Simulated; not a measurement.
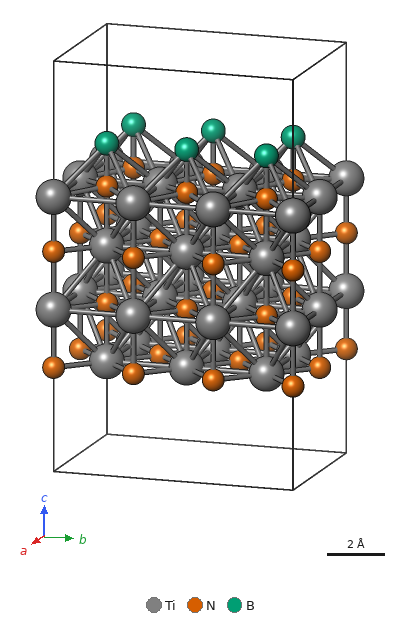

Figure 1. The starting structure (ball-and-stick view of the 2 × 3 repeat of the cell, with the vacuum cut short, seen slightly off an axis). An atom can appear more than once, as a periodic image.

**Ti₄BN₄: geometry relaxation (part 1 of 3)**

- system: Ti₄BN₄ (slab, 9 atoms in the cell)
- method: DFT PBEsol, scalar-relativistic, plane waves, PAW, no spin polarisation

The structure derives from an entry of the Crystallography Open Database. The input holds or restrains some coordinates. Forces given for the steps count only the free coordinates. It belongs to a series of runs on one base structure; here: B put at a top N site.

Output
```
Engine: dft, x86_64-unknown-linux-gnu
Pseudopotentials: kind: paw
Pseudopotential: Ti, paw, valence charge 12, recommended cutoff 420 eV (normal), Ti.paw
Pseudopotential: N, paw, valence charge 5, recommended cutoff 420 eV (normal), N.paw
Pseudopotential: B, paw, valence charge 3, recommended cutoff 420 eV (normal), B.paw
Functional definition: PBEsol
  exchange = pbesol_x
  correlation = pbesol_c
Crystal: 9 atoms, lattice volume = 223.616 Å³
Basis set: ecut = 420 eV, 4233 PW (Γ), exchange–correlation on 40×40×360 points (8 copies of the dense FFT grid, shifted against one another)
Bands: 45, of which v1, the nominal top of the filled ones, is band 36 counted from 1 (35 counted from 0)
Symmetry: 8 space group operations
Space group: P4mm (ITA 99), of the structure as read, at distance tolerance 6.1e-5 Å
k-points: 21 of 100
Non-local potential: Ti, projectors of the file, l = 0: 3, l = 1: 2, l = 2: 3, l = 3: 1
Non-local potential: N, projectors of the file, l = 0: 2, l = 1: 2, l = 2: 1
Non-local potential: B, projectors of the file, l = 0: 2, l = 1: 2, l = 2: 1
PAW form: soft (Blöchl's): semilocal exchange-correlation on the pseudo side does not see the compensation charge
PAW frozen core: Ti, regenerated for the run's functional, and the local potential with it (the file was generated under x = pbe(κ = 0.804, μ = 0.2195149727645171), c = pbe(β = 0.06672455060314922))
PAW frozen core: N, regenerated for the run's functional, and the local potential with it (the file was generated under x = pbe(κ = 0.804, μ = 0.2195149727645171), c = pbe(β = 0.06672455060314922))
PAW frozen core: B, regenerated for the run's functional, and the local potential with it (the file was generated under x = pbe(κ = 0.804, μ = 0.2195149727645171), c = pbe(β = 0.06672455060314922))
PAW one-centre angular grid: Ti, 590 points (default); XC on 64 Gauss nodes
PAW one-centre angular grid: N, 110 points (default); XC on 64 Gauss nodes
PAW one-centre angular grid: B, 110 points (default); XC on 64 Gauss nodes
Initial density: superposition of atomic densities (neutral atoms: chi_scale 0, normalization atom), corrected by the library's trained network
Initial wavefunctions: pseudopotential atomic-orbital guess
Functional: x = pbesol(κ = 0.804, μ = 0.12345679012345678), c = pbesol(β = 0.046)
SCF iter   1: F=—  HF=-11573.314718 eV  |F-HF|=—  |Δ(HF+E_count)|=         —  Δρ=1.61e-2  dr2=6.38e0  ethr=1.77e-3  p=-0.206 e·Å  D=-1.67e-1 V/Å  ΔV_dip=4.22 eV  dr2_dipole=2.49e0  V_vac-E_F(+/−)=6.93/2.71 eV  ⟨swp⟩=8.6  Hψ=4529  notcnv=0
efield: sawtooth ramp at fractional position 0.9724 (placed from the atoms, in the widest stretch of the axis that holds none; the zero of the levels goes with the place), width 0.0400; the density the first Hamiltonian is built on has a dipole p = -0.206 e·Å; the dipole correction subtracts the counter field D = -1.67e-1 V/Å, which shifts the + side's vacuum level by +4.22 eV against the − side's; the planar-averaged density in the ramp window peaks in size at 2.5e-5 e/Å³
preconditioner: auto → LDOS  [metal: Δε(μ)=0.032 eV  Ē_g=8.174 eV  σ=0.100 eV  W_gap=0.18  n_scr=46 (ndim 8)  ℏωp=15.5 eV  f_vac=0.562  D(μ)=4.87/eV (n_scr^D=14)  β→1.0]
SCF iter   2: F=—  HF=-11573.197607 eV  |F-HF|=—  |Δ(HF+E_count)|=   1.17e-1  Δρ=7.17e-3  dr2=1.73e-1  ethr=1.77e-3  p=-0.185 e·Å  D=-1.50e-1 V/Å  ΔV_dip=3.79 eV  dr2_dipole=3.11e-2  V_vac-E_F(+/−)=6.43/2.63 eV  ⟨swp⟩=2.1  Hψ=1545  notcnv=0  defer=49
SCF iter   3: F=—  HF=-11573.188890 eV  |F-HF|=—  |Δ(HF+E_count)|=   8.72e-3  Δρ=5.54e-3  dr2=7.50e-2  ethr=2.43e-4  p=-0.193 e·Å  D=-1.56e-1 V/Å  ΔV_dip=3.94 eV  dr2_dipole=5.39e-4  V_vac-E_F(+/−)=6.43/2.49 eV  ⟨swp⟩=3.1  Hψ=1666  notcnv=0  defer=49
SCF iter   4: F=—  HF=-11573.174537 eV  |F-HF|=—  |Δ(HF+E_count)|=   1.44e-2  Δρ=6.50e-4  dr2=1.86e-3  ethr=1.06e-4  p=-0.195 e·Å  D=-1.57e-1 V/Å  ΔV_dip=3.98 eV  dr2_dipole=9.95e-5  V_vac-E_F(+/−)=6.43/2.44 eV  ⟨swp⟩=2.5  Hψ=1496  notcnv=0  defer=49
SCF iter   5: F=—  HF=-11573.174696 eV  |F-HF|=—  |Δ(HF+E_count)|=   1.59e-4  Δρ=2.43e-4  dr2=2.67e-4  ethr=2.62e-6  p=-0.198 e·Å  D=-1.60e-1 V/Å  ΔV_dip=4.05 eV  dr2_dipole=5.54e-7  V_vac-E_F(+/−)=6.43/2.38 eV  ⟨swp⟩=2.6  Hψ=1607  notcnv=0  defer=49
SCF iter   6: F=—  HF=-11573.174698 eV  |F-HF|=—  |Δ(HF+E_count)|=   2.03e-6  Δρ=5.90e-5  dr2=2.93e-5  ethr=3.75e-7  p=-0.200 e·Å  D=-1.62e-1 V/Å  ΔV_dip=4.09 eV  dr2_dipole=7.17e-6  V_vac-E_F(+/−)=6.43/2.34 eV  ⟨swp⟩=2.4  Hψ=1415  notcnv=0  defer=49
SCF iter   7: F=-11573.174698 eV  HF=-11573.174700 eV  |F-HF|=2.05e-6  |Δ(HF+E_count)|=   2.15e-6  Δρ=2.11e-5  dr2=3.50e-6  ethr=3.17e-8  p=-0.201 e·Å  D=-1.63e-1 V/Å  ΔV_dip=4.11 eV  dr2_dipole=1.61e-6  V_vac-E_F(+/−)=6.43/2.32 eV  ⟨swp⟩=25.0  Hψ=11241  notcnv=0
SCF 1 converged in 7 iterations: F = -11573.174698 eV  dr2 = 3.50e-6
  greatest PAW one-centre occupation: 0.999 electrons in one spin orbital (limit 2), on the Ti atom at site 2 (counted from 0), in its partial waves of l = 0
relax step   1: F+E_penalty+E_count = -11573.17469804 eV  Δ(F+E_penalty+E_count) = +0.000e0 eV  max|allowed force component| = 2.603e0 eV/Å  Δτ_max = 0.0000 Å  (7 SCF iters, dr2 threshold 2.25e-5 eV, accepted)
Initial density: handed on by an earlier stage of this run
Initial wavefunctions: those handed on with the density
iter 1 solved again at ethr=4.51e-4 eV; its pass at ethr=3.10e-3 eV (dr2=3.21e-1 eV) is discarded
SCF iter   1: F=—  HF=-11573.494824 eV  |F-HF|=—  |Δ(HF+E_count)|=         —  Δρ=6.67e-3  dr2=3.41e-1  ethr=4.51e-4  p=-0.201 e·Å  D=-1.63e-1 V/Å  ΔV_dip=4.11 eV  dr2_dipole=7.59e-2  V_vac-E_F(+/−)=6.43/2.32 eV  ⟨swp⟩=2.0  Hψ=3565  notcnv=0  defer=62
efield: sawtooth ramp at fractional position 0.9724 (handed on by an earlier solve), width 0.0400; the density the first Hamiltonian is built on has a dipole p = -0.201 e·Å; the dipole correction subtracts the counter field D = -1.63e-1 V/Å, which shifts the + side's vacuum level by +4.11 eV against the − side's; the planar-averaged density in the ramp window peaks in size at 7.7e-6 e/Å³
preconditioner: auto → LDOS  [metal: Δε(μ)=0.082 eV  Ē_g=8.346 eV  σ=0.100 eV  W_gap=0.41  n_scr=46 (ndim 8)  ℏωp=15.5 eV  f_vac=0.565  D(μ)=4.81/eV (n_scr^D=14)  β→1.0]
SCF iter   2: F=—  HF=-11573.476910 eV  |F-HF|=—  |Δ(HF+E_count)|=   1.79e-2  Δρ=3.80e-3  dr2=3.14e-2  ethr=4.51e-4  p=-0.195 e·Å  D=-1.58e-1 V/Å  ΔV_dip=4.00 eV  dr2_dipole=2.87e-4  V_vac-E_F(+/−)=6.31/2.31 eV  ⟨swp⟩=2.1  Hψ=1414  notcnv=0  defer=62
SCF iter   3: F=—  HF=-11573.471750 eV  |F-HF|=—  |Δ(HF+E_count)|=   5.16e-3  Δρ=1.67e-3  dr2=9.55e-3  ethr=4.42e-5  p=-0.196 e·Å  D=-1.58e-1 V/Å  ΔV_dip=4.01 eV  dr2_dipole=8.36e-4  V_vac-E_F(+/−)=6.33/2.32 eV  ⟨swp⟩=3.0  Hψ=1639  notcnv=0  defer=60
SCF iter   4: F=—  HF=-11573.470468 eV  |F-HF|=—  |Δ(HF+E_count)|=   1.28e-3  Δρ=3.94e-4  dr2=1.39e-3  ethr=1.35e-5  p=-0.195 e·Å  D=-1.58e-1 V/Å  ΔV_dip=3.99 eV  dr2_dipole=2.31e-4  V_vac-E_F(+/−)=6.31/2.32 eV  ⟨swp⟩=2.5  Hψ=1302  notcnv=0  defer=60
SCF iter   5: F=—  HF=-11573.470367 eV  |F-HF|=—  |Δ(HF+E_count)|=   1.01e-4  Δρ=9.79e-5  dr2=4.92e-5  ethr=1.95e-6  p=-0.194 e·Å  D=-1.57e-1 V/Å  ΔV_dip=3.98 eV  dr2_dipole=5.79e-6  V_vac-E_F(+/−)=6.30/2.32 eV  ⟨swp⟩=2.1  Hψ=1222  notcnv=0  defer=60
SCF iter   6: F=-11573.470366 eV  HF=-11573.470368 eV  |F-HF|=2.13e-6  |Δ(HF+E_count)|=   1.61e-6  Δρ=2.08e-5  dr2=3.47e-6  ethr=6.92e-8  p=-0.194 e·Å  D=-1.57e-1 V/Å  ΔV_dip=3.97 eV  dr2_dipole=1.61e-7  V_vac-E_F(+/−)=6.30/2.32 eV  ⟨swp⟩=24.7  Hψ=11530  notcnv=0
SCF 2 converged in 6 iterations: F = -11573.470366 eV  dr2 = 3.47e-6
relax step   2: F+E_penalty+E_count = -11573.47036618 eV  Δ(F+E_penalty+E_count) = -2.957e-1 eV  max|allowed force component| = 2.089e0 eV/Å  Δτ_max = 0.1182 Å  (6 SCF iters, dr2 threshold 1.00e-4 eV, accepted)
SCF iter   1: F=—  HF=-11574.058721 eV  |F-HF|=—  |Δ(HF+E_count)|=         —  Δρ=1.68e-2  dr2=3.50e0  ethr=3.10e-3  p=-0.194 e·Å  D=-1.57e-1 V/Å  ΔV_dip=3.97 eV  dr2_dipole=8.98e-1  V_vac-E_F(+/−)=6.37/2.40 eV  ⟨swp⟩=5.7  Hψ=2887  notcnv=0  defer=20
efield: sawtooth ramp at fractional position 0.9724 (handed on by an earlier solve), width 0.0400; the density the first Hamiltonian is built on has a dipole p = -0.194 e·Å; the dipole correction subtracts the counter field D = -1.57e-1 V/Å, which shifts the + side's vacuum level by +3.97 eV against the − side's; the planar-averaged density in the ramp window peaks in size at 4.3e-6 e/Å³
preconditioner: auto → LDOS  [metal: Δε(μ)=0.040 eV  Ē_g=8.412 eV  σ=0.100 eV  W_gap=0.22  n_scr=46 (ndim 8)  ℏωp=15.5 eV  f_vac=0.569  D(μ)=3.92/eV (n_scr^D=14)  β→1.0]
SCF iter   2: F=—  HF=-11573.888979 eV  |F-HF|=—  |Δ(HF+E_count)|=   1.70e-1  Δρ=9.75e-3  dr2=3.60e-1  ethr=3.10e-3  p=-0.178 e·Å  D=-1.44e-1 V/Å  ΔV_dip=3.64 eV  dr2_dipole=6.24e-3  V_vac-E_F(+/−)=5.99/2.35 eV  ⟨swp⟩=2.3  Hψ=1652  notcnv=0  defer=53
SCF iter   3: F=—  HF=-11573.847254 eV  |F-HF|=—  |Δ(HF+E_count)|=   4.17e-2  Δρ=5.72e-3  dr2=1.07e-1  ethr=5.07e-4  p=-0.182 e·Å  D=-1.47e-1 V/Å  ΔV_dip=3.73 eV  dr2_dipole=3.31e-5  V_vac-E_F(+/−)=6.08/2.35 eV  ⟨swp⟩=3.0  Hψ=1828  notcnv=0  defer=60
SCF iter   4: F=—  HF=-11573.827165 eV  |F-HF|=—  |Δ(HF+E_count)|=   2.01e-2  Δρ=1.36e-3  dr2=7.79e-3  ethr=1.51e-4  p=-0.176 e·Å  D=-1.43e-1 V/Å  ΔV_dip=3.61 eV  dr2_dipole=8.95e-4  V_vac-E_F(+/−)=5.97/2.36 eV  ⟨swp⟩=2.1  Hψ=1563  notcnv=0  defer=56
SCF iter   5: F=—  HF=-11573.826173 eV  |F-HF|=—  |Δ(HF+E_count)|=   9.93e-4  Δρ=2.69e-4  dr2=8.05e-4  ethr=1.10e-5  p=-0.174 e·Å  D=-1.41e-1 V/Å  ΔV_dip=3.56 eV  dr2_dipole=2.22e-4  V_vac-E_F(+/−)=5.93/2.37 eV  ⟨swp⟩=2.3  Hψ=1366  notcnv=0  defer=56
SCF iter   6: F=-11573.826154 eV  HF=-11573.826205 eV  |F-HF|=5.11e-5  |Δ(HF+E_count)|=   3.20e-5  Δρ=9.46e-5  dr2=6.80e-5  ethr=1.41e-7  p=-0.173 e·Å  D=-1.40e-1 V/Å  ΔV_dip=3.55 eV  dr2_dipole=1.23e-5  V_vac-E_F(+/−)=5.92/2.37 eV  ⟨swp⟩=23.0  Hψ=11570  notcnv=0
SCF 3 converged in 6 iterations: F = -11573.826154 eV  dr2 = 6.80e-5
  Residual-converged pass: ⟨swp⟩=1.1  Hψ=1032  notcnv=0  max |occ|·‖R‖ = 7.0e-9 eV (tolerance 1.0e-8 eV)  dr2=6.80e-5  dr2_onsite=1.54e-6  max |Δocc| = 1.4e-11
  greatest PAW one-centre occupation: 0.999 electrons in one spin orbital (limit 2), on the Ti atom at site 4 (counted from 0), in its partial waves of l = 0
relax step   3: F+E_penalty+E_count = -11573.82615353 eV  Δ(F+E_penalty+E_count) = -3.558e-1 eV  max|allowed force component| = 2.040e0 eV/Å  Δτ_max = 0.1950 Å  (6 SCF iters, dr2 threshold 1.00e-4 eV, accepted)
iter 1 solved again at ethr=7.43e-4 eV; its pass at ethr=3.10e-3 eV (dr2=5.27e-1 eV) is discarded
SCF iter   1: F=—  HF=-11573.890661 eV  |F-HF|=—  |Δ(HF+E_count)|=         —  Δρ=1.19e-2  dr2=5.29e-1  ethr=7.43e-4  p=-0.173 e·Å  D=-1.40e-1 V/Å  ΔV_dip=3.55 eV  dr2_dipole=9.21e-6  V_vac-E_F(+/−)=5.98/2.43 eV  ⟨swp⟩=2.0  Hψ=3749  notcnv=0  defer=45
efield: sawtooth ramp at fractional position 0.9724 (handed on by an earlier solve), width 0.0400; the density the first Hamiltonian is built on has a dipole p = -0.173 e·Å; the dipole correction subtracts the counter field D = -1.40e-1 V/Å, which shifts the + side's vacuum level by +3.55 eV against the − side's; the planar-averaged density in the ramp window peaks in size at 4.5e-6 e/Å³
preconditioner: auto → LDOS  [metal: Δε(μ)=0.011 eV  Ē_g=8.374 eV  σ=0.100 eV  W_gap=0.06  n_scr=46 (ndim 8)  ℏωp=15.5 eV  f_vac=0.576  D(μ)=2.55/eV (n_scr^D=10)  β→1.0]
SCF iter   2: F=—  HF=-11573.923324 eV  |F-HF|=—  |Δ(HF+E_count)|=   3.27e-2  Δρ=1.10e-2  dr2=1.50e0  ethr=7.43e-4  p=-0.139 e·Å  D=-1.13e-1 V/Å  ΔV_dip=2.85 eV  dr2_dipole=3.80e-1  V_vac-E_F(+/−)=5.33/2.47 eV  ⟨swp⟩=2.9  Hψ=1560  notcnv=0  defer=45  recentre
SCF iter   3: F=—  HF=-11573.818737 eV  |F-HF|=—  |Δ(HF+E_count)|=   1.05e-1  Δρ=3.65e-3  dr2=3.99e-2  ethr=7.43e-4  p=-0.168 e·Å  D=-1.36e-1 V/Å  ΔV_dip=3.43 eV  dr2_dipole=1.19e-6  V_vac-E_F(+/−)=5.84/2.41 eV  ⟨swp⟩=2.1  Hψ=1659  notcnv=0  defer=51
SCF iter   4: F=—  HF=-11573.814117 eV  |F-HF|=—  |Δ(HF+E_count)|=   4.62e-3  Δρ=6.06e-4  dr2=2.74e-3  ethr=5.62e-5  p=-0.162 e·Å  D=-1.31e-1 V/Å  ΔV_dip=3.32 eV  dr2_dipole=9.36e-4  V_vac-E_F(+/−)=5.72/2.41 eV  ⟨swp⟩=3.0  Hψ=1490  notcnv=0  defer=52
SCF iter   5: F=—  HF=-11573.813882 eV  |F-HF|=—  |Δ(HF+E_count)|=   2.36e-4  Δρ=2.58e-4  dr2=6.22e-4  ethr=3.85e-6  p=-0.163 e·Å  D=-1.32e-1 V/Å  ΔV_dip=3.34 eV  dr2_dipole=2.50e-4  V_vac-E_F(+/−)=5.75/2.41 eV  ⟨swp⟩=2.0  Hψ=1291  notcnv=0  defer=57
SCF iter   6: F=—  HF=-11573.813855 eV  |F-HF|=—  |Δ(HF+E_count)|=   2.62e-5  Δρ=1.16e-4  dr2=2.29e-4  ethr=8.76e-7  p=-0.164 e·Å  D=-1.32e-1 V/Å  ΔV_dip=3.35 eV  dr2_dipole=9.79e-5  V_vac-E_F(+/−)=5.76/2.41 eV  ⟨swp⟩=2.0  Hψ=1162  notcnv=0  defer=57
SCF iter   7: F=-11573.813813 eV  HF=-11573.813847 eV  |F-HF|=3.36e-5  |Δ(HF+E_count)|=   8.31e-6  Δρ=4.02e-5  dr2=2.52e-5  ethr=1.41e-7  p=-0.164 e·Å  D=-1.33e-1 V/Å  ΔV_dip=3.36 eV  dr2_dipole=1.08e-5  V_vac-E_F(+/−)=5.76/2.40 eV  ⟨swp⟩=22.7  Hψ=11062  notcnv=0
SCF 4 converged in 7 iterations: F = -11573.813813 eV  dr2 = 2.52e-5
  Residual-converged pass: ⟨swp⟩=1.0  Hψ=1029  notcnv=0  max |occ|·‖R‖ = 7.1e-9 eV (tolerance 1.0e-8 eV)  dr2=2.52e-5  dr2_onsite=1.38e-7  max |Δocc| = 7.2e-11
relax step   4: F+E_penalty+E_count = -11573.81381343 eV  Δ(F+E_penalty+E_count) = +1.234e-2 eV  max|allowed force component| = 9.681e-1 eV/Å  Δτ_max = 0.1690 Å  (7 SCF iters, dr2 threshold 1.00e-4 eV, rejected (line search))
iter 1 solved again at ethr=4.08e-4 eV; its pass at ethr=3.10e-3 eV (dr2=2.90e-1 eV) is discarded
```

Run time: the PBEsol relaxation behind this (9 atoms in its input) took 2.3 min on 2 threads of Intel Xeon Platinum 8259CL (Skylake/Cascade Lake), with a peak memory of 0.62 GiB. Command: `dft run input.yaml --threads 2 --pin off --max-ram 5120MiB --backend cpu --events-out ev --progress --plain --runs-dir out`. The host was shared, so the time is rough. The program was a development build.
